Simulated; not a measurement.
# Run report: MoS2, single-point calculation

MoS2 (6 atoms in the cell), computed with DFT PBE+D3(BJ), scalar-relativistic, plane waves, PAW, no spin polarisation.

The structure derives from a Materials Project entry. It belongs to a series of runs on one base structure; here: band edges sought over the zone. Figures and captions count atoms from 1; the log counts them from 0 in places.

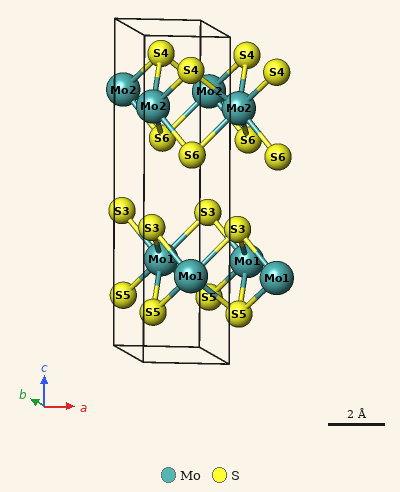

Fig. 1: The structure (ball-and-stick view of the cell of the calculation, repeated 2 × 2 × 1, seen slightly off an axis; atoms are numbered from 1 in the order of the input).

Input:
```yaml
crystal:
  lattice:
    - [3.1492859261, 0.0, 0.0]
    - [-1.5746429631, 2.7273616158, 0.0]
    - [0.2418777246, 0.0, 12.0938862292]
  atoms:
    - { symbol: Mo, position: [0.6674142122, 0.335526846, 0.2498968285] }
    - { symbol: Mo, position: [0.3325857878, 0.664473154, 0.7501031715] }
    - { symbol: S, position: [0.324748254, 0.6689781441, 0.379365532] }
    - { symbol: S, position: [0.6564721173, 0.3310264316, 0.8795659771] }
    - { symbol: S, position: [0.3435278827, 0.6689735684, 0.1204340229] }
    - { symbol: S, position: [0.675251746, 0.3310218559, 0.620634468] }
basis:
  ecutwfc: 420
kpoints:
  mp_grid: { grid: [12, 12, 4] }
  band_path: { path: [VBM, CBM], npoints: 2 }
hamiltonian:
  xc: pbe
  dispersion: d3bj
scf:
  occupations: { method: gaussian, width: 0.02 }
output:
  forces: true
  stress: true
  eigenvalues: true
checkpoint:
  read: start.run
  write: ck
  compress: false
  write_wavefunctions: false
  write_every: 100000
```

Machine: 1 thread of Intel Xeon (Sapphire Rapids), 32 GiB of memory available, shared host.

Run as:
```bash
dft run input.yaml --threads 1 --pin off --max-ram 2560MiB --backend cpu --events-out ev --progress --plain --runs-dir out
```

Log:
```
Engine: dft, x86_64-unknown-linux-gnu
Pseudopotentials: kind: paw
Pseudopotential: Mo, paw, valence charge 14, recommended cutoff 420 eV (normal), Mo.paw
Pseudopotential: S, paw, valence charge 6, recommended cutoff 420 eV (normal), S.paw
Functional definition: PBE
  parameter kappa = 0.804
  parameter beta = 0.06672455060314922
  exchange = pbe_x(kappa = kappa, mu = beta*pi^2/3)
  correlation = pbe_c(beta = beta)
Crystal: 6 atoms, lattice volume = 103.877 Å³
Basis set: ecut = 420 eV, 2011 PW (Γ), exchange–correlation on 48×48×162 points (8 copies of the dense FFT grid, shifted against one another)
Bands: 32, of which v1, the nominal top of the filled ones, is band 26 counted from 1 (25 counted from 0)
Symmetry: 2 space group operations
Space group: P-1 (ITA 2), of the structure as read, at distance tolerance 4.7e-5 Å
k-points: 292 of 576
Non-local potential: Mo, projectors of the file, l = 0: 3, l = 1: 2, l = 2: 2, l = 3: 1
Non-local potential: S, projectors of the file, l = 0: 2, l = 1: 2, l = 2: 2
PAW form: soft (Blöchl's): semilocal exchange-correlation on the pseudo side does not see the compensation charge
PAW one-centre angular grid: Mo, 590 points (default); XC on 64 Gauss nodes
PAW one-centre angular grid: S, 110 points (default); XC on 64 Gauss nodes
Initial density: read from a saved state, or passed on in memory by an earlier SCF of this step, an earlier step, the calling program or the single point that the run made first
Stability of the state it starts from, as read at its close in the unpolarized treatment: not read negative (Ritz values of 1 − χ₀K, real part plus size of imaginary part, from 0.96 to 1.4, by its mixing steps under the symmetry group of the SCF that read it)
Initial wavefunctions: pseudopotential atomic-orbital guess
Functional: x = pbe(κ = 0.804, μ = 0.2195149727645171), c = pbe(β = 0.06672455060314922)
iter 1 solved again at ethr=1.31e-7 eV; its pass at ethr=3.10e-3 eV (dr2=6.84e-5 eV) is discarded
SCF iter   1: F=—  HF=-13528.095390 eV  |F-HF|=—  |Δ(HF+E_count)|=         —  Δρ=1.16e-6  dr2=2.53e-9  ethr=1.31e-7  ⟨swp⟩=3.6  Hψ=69918  notcnv=0
eigensolver tolerance schedule: the retry pair's looser diagonalisation over-reported the residual by 27072.26 of it (diagonalisation noise at an unbounded share of the residual, at the tolerance the schedule requests for it); recorded, not acted on — ethr = c·dr2/N_el stays at c = 1.0e-1
preconditioner: auto → Resta (q_TF=auto, 2.431 Å⁻¹)  ε∞=8.8  [insulator: Δε(μ)=0.785 eV  Ē_g=7.833 eV  σ=0.020 eV  W_gap=1.00  n_scr=26 (ndim 8)  ℏωp=21.9 eV  f_vac=0.009  D(μ)=0.00/eV (n_scr^D=0)  ε∞_Penn≈8.8]
SCF iter   2: F=-13528.095390 eV  HF=-13528.095390 eV  |F-HF|=8.09e-10  |Δ(HF+E_count)|=   1.37e-7  Δρ=7.28e-7  dr2=9.91e-10  ethr=4.86e-12  ⟨swp⟩=6.6  Hψ=39085  notcnv=0
SCF 1 converged in 2 iterations: F = -13528.095390 eV  dr2 = 9.91e-10
  greatest PAW one-centre occupation: 0.998 electrons in one spin orbital (limit 2), on the Mo atom at site 1 (counted from 0), in its partial waves of l = 0
NSCF: frozen V_eff on 112 k-points
NSCF: frozen V_eff on 112 k-points
NSCF: frozen V_eff on 112 k-points
NSCF: frozen V_eff on 112 k-points
NSCF: frozen V_eff on 15 k-points
NSCF: frozen V_eff on 56 k-points
NSCF: frozen V_eff on 56 k-points
NSCF: frozen V_eff on 32 k-points
NSCF: frozen V_eff on 56 k-points
NSCF: frozen V_eff on 22 k-points
NSCF: frozen V_eff on 48 k-points
NSCF: frozen V_eff on 48 k-points
NSCF: frozen V_eff on 24 k-points
NSCF: frozen V_eff on 15 k-points
NSCF: frozen V_eff on 9 k-points
NSCF: frozen V_eff on 3 k-points
SCF converged after 2 iterations
Free energy (F): -13528.095390 eV
Harris-Foulkes:  -13528.095390 eV  (|F-HF|=8.09e-10)
Internal energy: -13528.095390 eV  (E = F + TS)
E sigma→0 (E₀):  -13528.095390 eV
Fermi energy:    11.858704 eV
--- Per-component energies (eV) ---
  E_band       = -287.008779
  E_kinetic    = 1314.482717
  E_local      = -3763.802900  (includes V_loc(G=0)·N_el)
  E_nonlocal   = 398.555350
  E_hartree    = 1441.039381
  E_xc         = -758.066094
  E_vxc        = -811.475248  (∫ρ·V_xc dr)
  E_paw        = -8803.191200  (= ΣΔE_a)
  E_vpaw       = -306.846844  (= ΣTr[D̂ρ^β])
  E_aug_tail   = 0.000080  (compensation charges beyond the density's cutoff)
  E_ewald      = -3354.487865
  E_disp       = -2.624858  (pairwise vdW)
  E_smearing   = -0.000000  (= −TS)
  E_closure    = 0.000000  (closes the sum)
  Σ components = -13528.095390   (vs F -13528.095390, Δ=0.00e0)
--- Forces (eV/Å), atoms counted from 1 ---
  atom   1  Mo     0.00019512     0.00536794     0.00164198
  atom   2  Mo    -0.00019512    -0.00536794    -0.00164198
  atom   3  S      0.00018842    -0.00266886     0.00043773
  atom   4  S     -0.00016303     0.00268592    -0.00049232
  atom   5  S      0.00016303    -0.00268592     0.00049232
  atom   6  S     -0.00018842     0.00266886    -0.00043773
  max |Σ_I F_I| component: 0.00e0 eV/Å
--- Stress (GPa, compression-positive) ---
       -0.003396       0.000642      -0.399423
        0.000642       0.029615      -0.001496
       -0.399423      -0.001496       0.032833
  P = ⅓ Tr σ = 0.0197 GPa (0.197 kbar)
--- Band table (eV; the first three rows and the last of 292) ---
  k-point 0: bands = ["-50.0873", "-50.0873", "-24.2485", "-24.2484", "-24.0042", "-24.0041", "-24.0041", "-24.0041", "-3.6686", "-3.3257", "-2.4681", "-1.9114", "4.3861", "5.5910", "7.7566", "8.1346", "8.1350", "8.1507", "8.1520", "9.2401", "9.2441", "9.3009", "9.3025", "10.1799", "10.3564", "11.4664", "13.5427", "13.5434", "13.5770", "13.5841", "13.6893", "13.6965"]
  k-point 1: bands = ["-50.0873", "-50.0873", "-24.2485", "-24.2484", "-24.0041", "-24.0041", "-24.0041", "-24.0041", "-3.6315", "-3.3970", "-2.3675", "-1.9819", "4.5211", "5.3416", "8.0854", "8.1368", "8.1381", "8.1485", "8.1496", "9.2488", "9.2521", "9.2922", "9.2941", "9.5588", "10.8282", "11.4027", "13.5366", "13.5374", "13.5717", "13.5750", "13.7299", "13.7333"]
  k-point 2: bands = ["-50.0873", "-50.0873", "-24.2485", "-24.2485", "-24.0041", "-24.0041", "-24.0041", "-24.0041", "-3.5301", "-3.5282", "-2.1630", "-2.1607", "4.8819", "4.8858", "8.1402", "8.1403", "8.1453", "8.1454", "8.7859", "8.7896", "9.2679", "9.2682", "9.2758", "9.2762", "11.1966", "11.2007", "13.5312", "13.5313", "13.5689", "13.5694", "13.7923", "13.7937"]
  k-point 291: bands = ["-50.0441", "-50.0441", "-24.4177", "-24.4177", "-24.1638", "-24.1638", "-24.0997", "-24.0997", "-1.5648", "-1.5323", "-1.3758", "-1.3391", "4.8013", "4.8017", "5.6522", "5.6968", "6.6483", "6.6867", "7.5500", "7.5505", "8.6335", "8.8435", "9.8011", "9.8039", "10.0129", "10.1049", "13.0922", "13.0924", "13.6045", "13.6204", "14.6248", "14.6933"]
```

Summary:

- outcome: converged
- space group (tolerance 0.01 Å): C2/c (15)
- electrons treated: 52
- free energy: −13528.0954 eV
- Fermi energy: 11.859 eV
- gap on the k-point mesh: 0.79 eV
- gap on the band path: 0.77 eV
- pressure: 0.02 GPa
- largest force (length of the vector): 0.006 eV/Å
- wall time: 62 s
- peak memory: 0.91 GiB
